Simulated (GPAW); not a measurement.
## Magnetic state of TmAs from several starts

A self-consistent run ends on one state, which hangs on the start. Several orders of TmAs are started in GPAW and their energies compared.

Calculated with GPAW 26.7.0; PBE with U = 3.6 eV on Tm f; plane waves with GPAW's PAW setups, scalar-relativistic.

## Step 1: The starting structure

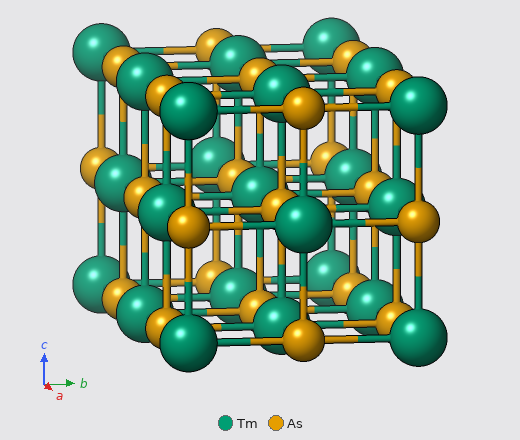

Start, viewed slightly off an axis; thulium teal, arsenic orange. 2×1×1 cells are drawn. This picture shows the conventional cell, with its axes. Some periodic images of atoms are drawn too.

Structure file:

```cif
data_structure
_symmetry_space_group_name_H-M 'Fm-3m'
_symmetry_Int_Tables_number 225
_cell_length_a 5.7110
_cell_length_b 5.7110
_cell_length_c 5.7110
_cell_angle_alpha 90.000
_cell_angle_beta 90.000
_cell_angle_gamma 90.000
_cell_volume 186.27
loop_
_atom_site_label
_atom_site_type_symbol
_atom_site_symmetry_multiplicity
_atom_site_Wyckoff_symbol
_atom_site_fract_x
_atom_site_fract_y
_atom_site_fract_z
_atom_site_occupancy
Tm1 Tm 4 a 0.00000 0.00000 0.00000 1
As1 As 4 b 0.50000 0.00000 0.00000 1
```

The settings of this session are not all sound (see the inputs), so it shows what such settings give, not the properties of the crystal.

## Step 2: Order 1, typed as ferro +

Parallel moments need no larger cell; this start tests for a ferromagnetic state only. A Hubbard U of customary size acts on the open shell; it was not fitted to this crystal.

order1.py

```python
import json
import numpy as np
from ase import Atoms
from ase.parallel import paropen, parprint
from gpaw import GPAW

atoms = Atoms(['Tm', 'As'],
    cell=[[0.0, 2.8555, 2.8555],
         [2.8555, 0.0, 2.8555],
         [2.8555, 2.8555, 0.0]],
    scaled_positions=[[0.0, 0.0, 0.0],
         [0.5, 0.5, 0.5]],
    pbc=True,
    magmoms=[2.0, 0.0])
atoms.calc = GPAW(mode={'name': 'pw', 'ecut': 700},
    xc='PBE',
    kpts={'size': (6, 6, 6), 'gamma': True},
    occupations={'name': 'fermi-dirac', 'width': 0.1},
    convergence={'density': 0.001, 'energy': 1e-05},
    maxiter=200,
    setups={'Tm': ':f,3.6'},
    symmetry={'tolerance': 1e-4},
    txt='order1.txt')
e = atoms.get_potential_energy(force_consistent=True)
res = {'free_energy': e, 'energy_sigma0': atoms.get_potential_energy(), 'fermi_energy': atoms.calc.get_fermi_level()}
res['moments'] = atoms.get_magnetic_moments().tolist()
res['total'] = atoms.get_magnetic_moment()
parprint('site moments (muB):', np.round(res['moments'], 3))
parprint(f"total moment: {res['total']:.3f} muB")
parprint(f'free energy: {e:.6f} eV')
atoms.calc.write('order1.gpw')
with paropen('results.json', 'w') as f:
    json.dump(res, f)
```

On the command line:

```console
OMP_NUM_THREADS=1 python3 order1.py > order1.log
```

Numbers of over 12 decimals in the logs are rounded to 6 here.

What it wrote:

```text
site moments (muB): [1.566 0.012]
total moment: 1.632 muB
free energy: -7.357098 eV

--- order1.txt ---
Input parameters:
  mode=PW(ecut=700),
  convergence={'density': 0.001, 'energy': 1e-05},
  kpts=MonkhorstPack(size=(6, 6, 6), gamma=True),
  maxiter=200,
  occupations=Occupations(name='fermi-dirac', width=0.1),
  setups={'Tm': ':f,3.6'},
  symmetry=Symmetry(tolerance=0.0001),
  xc=XC(name='PBE')

Diagonalizing LCAO Hamiltonian
Converting LCAO to pw mode

                As

       Tm

Atoms  # Å, Bohr magnetons
|   | symbol |        x |        y |        z |    initial magnetic moments |
|---|--------|----------|----------|----------|-----------------------------|
| 0 |     Tm | 0.000000 | 0.000000 | 0.000000 | ( 0.0000,  0.0000,  2.0000) |
| 1 |     As | 2.855500 | 2.855500 | 2.855500 | ( 0.0000,  0.0000,  0.0000) |

Unit cell  # Å
| periodic |        x |        y |        z |  lengths |    angles |
|----------|----------|----------|----------|----------|-----------|
|      yes | 0.000000 | 2.855500 | 2.855500 | 4.038287 | 60.000000 |
|      yes | 2.855500 | 0.000000 | 2.855500 | 4.038287 | 60.000000 |
|      yes | 2.855500 | 2.855500 | 0.000000 | 4.038287 | 60.000000 |

Number of symmetries: 48

BZ-sampling:
  Number of BZ points: 216
  Number of IBZ points: 16

  Monkhorst-Pack size: [6, 6, 6]
  Monkhorst-Pack shift: [0.083333, 0.083333, 0.083333]

K-points  # in reciprocal-cell coordinates
|     |                                coordinates |     weight |
|-----|--------------------------------------------|------------|
|   0 | (  0.00000000,   0.00000000,   0.00000000) | 0.00462963 |
|   1 | (  0.16666667,   0.16666667,   0.00000000) | 0.02777778 |
|   2 | (  0.16666667,   0.16666667,   0.16666667) | 0.03703704 |
|   3 | (  0.33333333,   0.16666667,   0.16666667) | 0.05555556 |
|   4 | (  0.33333333,   0.33333333,  -0.33333333) | 0.05555556 |
|   5 | (  0.33333333,   0.33333333,   0.00000000) | 0.02777778 |
|   6 | (  0.33333333,   0.33333333,   0.16666667) | 0.11111111 |
|   7 | (  0.33333333,   0.33333333,   0.33333333) | 0.03703704 |
|   8 | (  0.50000000,   0.33333333,  -0.33333333) | 0.11111111 |
|   9 | (  0.50000000,   0.33333333,  -0.16666667) | 0.05555556 |
| ... |                                            |            |
|  15 | (  0.50000000,   0.50000000,   0.50000000) | 0.01851852 |

Plane wave coefficients: 1980
Cutoff: 700.0 eV

Spin-components: 2 (collinear spins)
Bands:           22
Projectors:      13
Spin-degeneracy: 1
Datatype:        complex128

Parallelization:
  kpt:    1
  domain: 1
  band:   1

Density:
  Valence electrons: 28.0
  Components: 2
  Grid points: [25 25 25]
  Charge: 0.0  # |e|

Potential:
  Grid points: [25 25 25]

species:
  Tm:
    name:    Thulium
    Z:       69.0
    valence: 23
    core:    46
    charge:  0.0  # [|e|]
    Hubbard: {U: 3.600000,  # eV
              l: 3,
              scale: True}
    compensation charges:
      type: gauss
      rc: 0.35  # [Å]
      lmax: 2
    cutoffs:
      filter: 1.17  # [Å]
      core: 1.68  # [Å]
    projectors
    | kind |    occ | energy [eV] | rcut [Å] |
    |------|--------|-------------|----------|
    |   5s |  2.000 |     -53.378 |    1.164 |
    |   6s |  2.000 |      -3.876 |    1.164 |
    |   5p |  6.000 |     -26.904 |    1.164 |
    |   6p |  0.000 |      -1.121 |    1.164 |
    |   5d |  0.000 |      -0.790 |    1.164 |
    |   4f | 13.000 |      -3.087 |    1.164 |
    |    d |        |      26.422 |    1.164 |
    |    f |        |      24.124 |    1.164 |

    Using partial waves for Tm as LCAO basis

  As:
    name:    Arsenic
    Z:       33.0
    valence: 5
    core:    28
    charge:  0.0  # [|e|]
    compensation charges:
      type: gauss
      rc: 0.33  # [Å]
      lmax: 2
    cutoffs:
      filter: 1.87  # [Å]
      core: 2.96  # [Å]
    projectors
    | kind |    occ | energy [eV] | rcut [Å] |
    |------|--------|-------------|----------|
    |   4s |  2.000 |     -14.487 |    1.058 |
    |   4p |  3.000 |      -5.196 |    1.058 |
    |    s |        |      12.725 |    1.058 |
    |    p |        |      22.016 |    1.058 |
    |    d |        |       0.000 |    1.058 |

    Using partial waves for As as LCAO basis

Reference energy: -430691.168248  # eV

eigensolver:
  PPCG
  Converge bands: occupied
  niter=2

density mixing:
  MSR1-Mixer
  Pratt-step length: 0.05
  Maximum mixing coefficient: 0.75
  Old densities: 10
  SVD Regularization: 0.005
  Good broyden scale: 1.0
  Trust region scale: 1.0
  Backstep threshold: 4.0
  History deletion threshold: 6.0
  Fourier metric: weight=20.0, sigma=0.015

occupation numbers:
  Fermi-Dirac:
    width: 0.1000  # eV

poisson solver:
  ecut: 5600.0  # eV

xc functional:
  name: PBE with 2 nearest neighbor stencil

convergence criteria:
- Maximum integral of absolute [dens]ity change: 0.001 electrons / valence electron
- Maximum [total energy] change in last 3 cyles: 1e-05 eV / valence electron
- Maximum integral of absolute [eigenst]ate change: 4e-08 eV^2 / valence electron
maximum number of iterations: 200

SCF iterations
|iter     |      energy | eigst |  dens |  magmom |
|---------|-------------|-------|-------|---------|
|iter:   1|       0s |  -17.253488 | -0.02 |       |  +1.8286|
|iter:   2|       4s |  -11.948288 | -1.42 | -0.69 |  +1.7528|
|iter:   3|       8s |  -57.738526 | +0.61 | -0.75 |  +0.9491|
|iter:   4|      13s |   -6.942359 | +0.69 | -0.12 |  +1.1691|
|iter:   5|      17s |   -6.734178 | -1.04 | -1.00 |  +1.3036|
|iter:   6|      21s |   -6.960719 | -1.51 | -1.40 |  +1.1224|
|iter:   7|      26s |   -6.763238 | -1.79 | -1.08 |  +1.2382|
|iter:   8|      30s |   -7.011568 | -2.39 | -1.57 |  +1.2942|
|iter:   9|      34s |   -7.187230 | -3.18 | -1.73 |  +1.3246|
|iter:  10|      39s |   -7.247566 | -2.88 | -1.71 |  +1.3813|
|iter:  11|      43s |   -7.242880 | -2.50 | -1.80 |  +1.4981|
|iter:  12|      47s |   -7.198661 | -3.22 | -2.02 |  +1.6193|
|iter:  13|      52s |   -7.269143 | -2.83 | -2.09 |  +1.6286|
|iter:  14|      56s |   -7.259344 | -3.06 | -2.06 |  +1.6128|
|iter:  15|      60s |   -7.263854 | -4.25 | -2.63 |  +1.6200|
|iter:  16|      65s |   -7.264542 | -4.34 | -2.69 |  +1.6289|
|iter:  17|      69s |   -7.264543 | -5.77 | -3.24c|  +1.6311|
|iter:  18|      73s |   -7.264544c| -7.49c| -4.08c|  +1.6316|

Converged in 18 steps
Energy contributions relative to reference atoms: (reference = -430691.168248)

Energy contributions:
  Kinetic:         -38.738067
  Coulomb:          35.736787
  Zero:              0.760726
  External:          0.000000
  Xc:               -4.931437
  Entropy:          -0.185107
  Spinorbit:         0.000000
  ----------------------------
  Free energy:      -7.357098
  Extrapolated:     -7.264544

dipole moment: (-27.270866, -27.270866, -27.270866)  # |e|*Ang

Total magnetic moment: (0.000000, 0.000000, 1.631582)

Local magnetic moments
|        x |        y |        z |
|----------|----------|----------|
| 0.000000 | 0.000000 | 1.566058 |  # Tm   0
| 0.000000 | 0.000000 | 0.012292 |  # As   1

Fermi level: 7.437
Eigenvalues  # (at kpt = [0.000, 0.000, 0.000])
| band index |      eig [eV] | occ [0-1] |      eig [eV] | occ [0-1] |
|------------|---------------|-----------|---------------|-----------|
|          0 |       -42.392 |     1.000 |       -41.712 |     1.000 |
|        ... |               |           |               |           |
|          4 |        -3.337 |     1.000 |        -3.294 |     1.000 |
|          5 |         3.904 |     1.000 |         5.398 |     1.000 |
|          6 |         3.904 |     1.000 |         5.769 |     1.000 |
|          7 |         3.904 |     1.000 |         5.769 |     1.000 |
|          8 |         4.609 |     1.000 |         5.769 |     1.000 |
|          9 |         4.609 |     1.000 |         7.005 |     0.987 |
|         10 |         4.609 |     1.000 |         7.005 |     0.987 |
|         11 |         4.736 |     1.000 |         7.005 |     0.987 |
|         12 |         8.720 |     0.000 |         9.121 |     0.000 |
|         13 |         8.720 |     0.000 |         9.121 |     0.000 |
|         14 |         8.720 |     0.000 |         9.121 |     0.000 |
|         15 |        10.159 |     0.000 |        10.244 |     0.000 |
|         16 |        10.159 |     0.000 |        10.244 |     0.000 |
|         17 |        10.159 |     0.000 |        10.244 |     0.000 |
|         18 |        11.102 |     0.000 |        11.287 |     0.000 |
|         19 |        11.102 |     0.000 |        11.287 |     0.000 |
|        ... |               |           |               |           |
|         21 |        16.203 |     0.000 |        16.266 |     0.000 |

No gap
No difference between direct/indirect transitions
```

The job ended after 84 s (1 MPI rank of Arm Neoverse N1, shared host; peak memory 0.21 GiB).

Spin moment in the augmentation sphere by atom:

```
atom  spin moment in the augmentation sphere (μB)
 Tm1                                         1.57
 As2                                         0.01
```

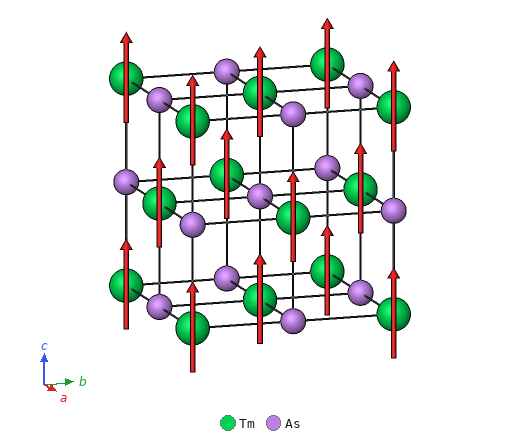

Spin moment in the augmentation sphere as arrows, the longest 1.57 μB. Up and down stand for the sign. Arrows give size and sign along the axis of quantisation, drawn up and down the page. Some periodic images of atoms are drawn too.

Numbers from this step:

* magnetization: 1.632 μB
* final state: ferromagnetic

After 18 cycles the largest moment stands at 1.57 μB.

## Step 3: Run 2 (antiferro q=(0,0,1/2) +-)

An opposed order shows whether the pairs that it reverses prefer unlike signs.

This order needs a doubled cell of 4 atoms. Its mesh is chosen so that both cells sample the same points.

order2.py is the script of step 2 with these lines changed:

```diff
@@ -6,13 +6,15 @@
 
-atoms = Atoms(['Tm', 'As'],
+atoms = Atoms(['Tm', 'Tm', 'As', 'As'],
     cell=[[0.0, 2.8555, 2.8555],
          [2.8555, 0.0, 2.8555],
-         [2.8555, 2.8555, 0.0]],
+         [5.711, 5.711, 0.0]],
     scaled_positions=[[0.0, 0.0, 0.0],
-         [0.5, 0.5, 0.5]],
+         [0.0, 0.0, 0.5],
+         [0.5, 0.5, 0.25],
+         [0.5, 0.5, 0.75]],
     pbc=True,
-    magmoms=[2.0, 0.0])
+    magmoms=[2.0, -2.0, 0.0, 0.0])
 atoms.calc = GPAW(mode={'name': 'pw', 'ecut': 700},
     xc='PBE',
-    kpts={'size': (6, 6, 6), 'gamma': True},
+    kpts={'size': (6, 6, 3), 'gamma': True},
     occupations={'name': 'fermi-dirac', 'width': 0.1},
@@ -22,3 +24,3 @@
     symmetry={'tolerance': 1e-4},
-    txt='order1.txt')
+    txt='order2.txt')
 e = atoms.get_potential_energy(force_consistent=True)
@@ -30,3 +32,3 @@
 parprint(f'free energy: {e:.6f} eV')
-atoms.calc.write('order1.gpw')
+atoms.calc.write('order2.gpw')
 with paropen('results.json', 'w') as f:
```

On the command line:

```console
OMP_NUM_THREADS=1 python3 order2.py > order2.log
```

What it wrote:

```text
Input parameters:
  mode=PW(ecut=700),
  convergence={'density': 0.001, 'energy': 1e-05},
  kpts=MonkhorstPack(size=(6, 6, 3), gamma=True),
  maxiter=200,
  occupations=Occupations(name='fermi-dirac', width=0.1),
  setups={'Tm': ':f,3.6'},
  symmetry=Symmetry(tolerance=0.0001),
  xc=XC(name='PBE')

Diagonalizing LCAO Hamiltonian
Converting LCAO to pw mode

                         As
                As

                Tm
       Tm

Atoms  # Å, Bohr magnetons
|   | symbol |        x |        y |        z |    initial magnetic moments |
|---|--------|----------|----------|----------|-----------------------------|
| 0 |     Tm | 0.000000 | 0.000000 | 0.000000 | ( 0.0000,  0.0000,  2.0000) |
| 1 |     Tm | 2.855500 | 2.855500 | 0.000000 | ( 0.0000,  0.0000, -2.0000) |
| 2 |     As | 2.855500 | 2.855500 | 2.855500 | ( 0.0000,  0.0000,  0.0000) |
| 3 |     As | 5.711000 | 5.711000 | 2.855500 | ( 0.0000,  0.0000,  0.0000) |

Number of symmetries: 4

BZ-sampling:
  Number of BZ points: 108
  Number of IBZ points: 34

  Monkhorst-Pack size: [6, 6, 3]
  Monkhorst-Pack shift: [0.083333, 0.083333, 0.0]

Plane wave coefficients: 3934
Cutoff: 700.0 eV

Spin-components: 2 (collinear spins)
Bands:           38
Projectors:      26
Spin-degeneracy: 1
Datatype:        complex128

Parallelization:
  kpt:    1
  domain: 1
  band:   1

Density:
  Valence electrons: 56.0
  Components: 2
  Grid points: [25 25 50]
  Charge: 0.0  # |e|

Potential:
  Grid points: [25 25 50]

[... setups left out ...]
Reference energy: -861382.336495  # eV

convergence criteria:
- Maximum integral of absolute [dens]ity change: 0.001 electrons / valence electron
- Maximum [total energy] change in last 3 cyles: 1e-05 eV / valence electron
- Maximum integral of absolute [eigenst]ate change: 4e-08 eV^2 / valence electron
maximum number of iterations: 200

SCF iterations
|iter     |      energy | eigst |  dens |  magmom |
|---------|-------------|-------|-------|---------|
|iter:   1|       0s |  -34.494200 | +0.02 |       |  +0.0000|
|iter:   2|      32s |  -23.915510 | -1.32 | -0.70 |  -0.0000|
|iter:   3|      65s | -117.021262 | +1.39 | -0.75 |  -0.0000|
|iter:   4|      98s |  -12.080009 | +1.16 | -0.12 |  -0.0000|
|iter:   5|     130s |  -13.857807 | -0.12 | -1.05 |  +0.0000|
|iter:   6|     163s |  -14.089825 | -1.11 | -1.17 |  -0.0000|
[...]
|iter:  24|     751s |  -15.856715 | -3.77 | -2.40 |  -0.0187|
|iter:  25|     784s |  -15.868384 | -3.81 | -2.49 |  -0.0212|
|iter:  26|     816s |  -15.888910 | -3.36 | -2.65 |  -0.0238|
|iter:  27|     849s |  -15.890189 | -4.23 | -2.56 |  -0.0200|
```

Elapsed: 15 min, on 1 MPI rank; peak memory 0.43 GiB.

The run was cut off at its time limit.

It was cut off while still iterating. More time helps where the residual falls; where it has stalled, the mixing must change.

## Step 4: Order 3, typed as antiferro q=(0,1/2,1/2) +-

An opposed order shows whether the pairs that it reverses prefer unlike signs.

This order needs a doubled cell of 4 atoms. Its mesh is chosen so that both cells sample the same points.

order3.py is the script of step 3 with these lines changed:

```diff
@@ -8,8 +8,8 @@
     cell=[[0.0, 2.8555, 2.8555],
-         [2.8555, 0.0, 2.8555],
-         [5.711, 5.711, 0.0]],
+         [5.711, 0.0, 5.711],
+         [5.711, 2.8555, 2.8555]],
     scaled_positions=[[0.0, 0.0, 0.0],
-         [0.0, 0.0, 0.5],
-         [0.5, 0.5, 0.25],
-         [0.5, 0.5, 0.75]],
+         [0.0, 0.5, 0.0],
+         [0.5, 0.0, 0.5],
+         [0.5, 0.5, 0.5]],
     pbc=True,
@@ -18,3 +18,3 @@
     xc='PBE',
-    kpts={'size': (6, 6, 3), 'gamma': True},
+    kpts={'size': (6, 3, 6), 'gamma': True},
     occupations={'name': 'fermi-dirac', 'width': 0.1},
@@ -24,3 +24,3 @@
     symmetry={'tolerance': 1e-4},
-    txt='order2.txt')
+    txt='order3.txt')
 e = atoms.get_potential_energy(force_consistent=True)
@@ -32,3 +32,3 @@
 parprint(f'free energy: {e:.6f} eV')
-atoms.calc.write('order2.gpw')
+atoms.calc.write('order3.gpw')
 with paropen('results.json', 'w') as f:
```

On the command line:

```console
OMP_NUM_THREADS=1 python3 order3.py > order3.log
```

What it wrote:

```text
UserWarning: The angles between your unit-cell vectors are 30.0, 54.7 and 60.0 degrees.  Results may be wrong!  Please Niggli-reduce your unit-cell so that the angles are closer to 90 degrees:

  from ase.build import niggli_reduce
  niggli_reduce(atoms)

UserWarning: Initial realspace grid (25,50,45) inconsistent with symmetries.
UserWarning: Using symmetrized grid: (50,50,50).

--- order3.txt ---
Input parameters:
  mode=PW(ecut=700),
  convergence={'density': 0.001, 'energy': 1e-05},
  kpts=MonkhorstPack(size=(6, 3, 6), gamma=True),
  maxiter=200,
[...]
SCF iterations
|iter     |      energy | eigst |  dens |  magmom |
|---------|-------------|-------|-------|---------|
|iter:   1|       0s |  -34.499912 | +0.02 |       |  +0.0000|
|iter:   2|     114s |  -23.923002 | -1.32 | -0.70 |  -0.0000|
|iter:   3|     229s | -117.208369 | +1.37 | -0.75 |  -0.0000|
|iter:   4|     344s |  -12.252927 | +1.12 | -0.12 |  -0.0000|
|iter:   5|     457s |  -13.650210 | -0.13 | -1.11 |  -0.0000|
|iter:   6|     571s |  -13.518713 | -1.46 | -1.30 |  +0.0000|
|iter:   7|     686s |  -13.446818 | -1.83 | -1.17 |  -0.0000|
|iter:   8|     800s |  -13.893880 | -3.11 | -1.56 |  +0.0000|
|iter:   9|     915s |  -14.514685 | -1.98 | -1.56 |  -0.0001|
```

Wall time 19 min (1 MPI rank); peak memory 0.72 GiB.

The program warns that the cell vectors are strongly skewed. A reduced cell would be the safer input.

The run was cut off at its time limit.

The skewed cell forces a large grid; a reduced cell would run far faster.

(Part 1 of 2 ends here.)

[Logs and program files are shortened in this print: banners, set-up blocks, solver, clock and traceback lines can be left out without a mark of their own.]

[Logs are printed without paths, hosts, clocks, repeated set-up lines and the standing remarks that a program may print on its own settings, such as how far it seeks lower states.]

[Hosts, paths, dates, database ids (printed as entryN), source tags and the programs' standing remarks are cut or masked in the printed files.]

[Where a cell is said to come from a database of computed structures, the database is the Materials Project.]
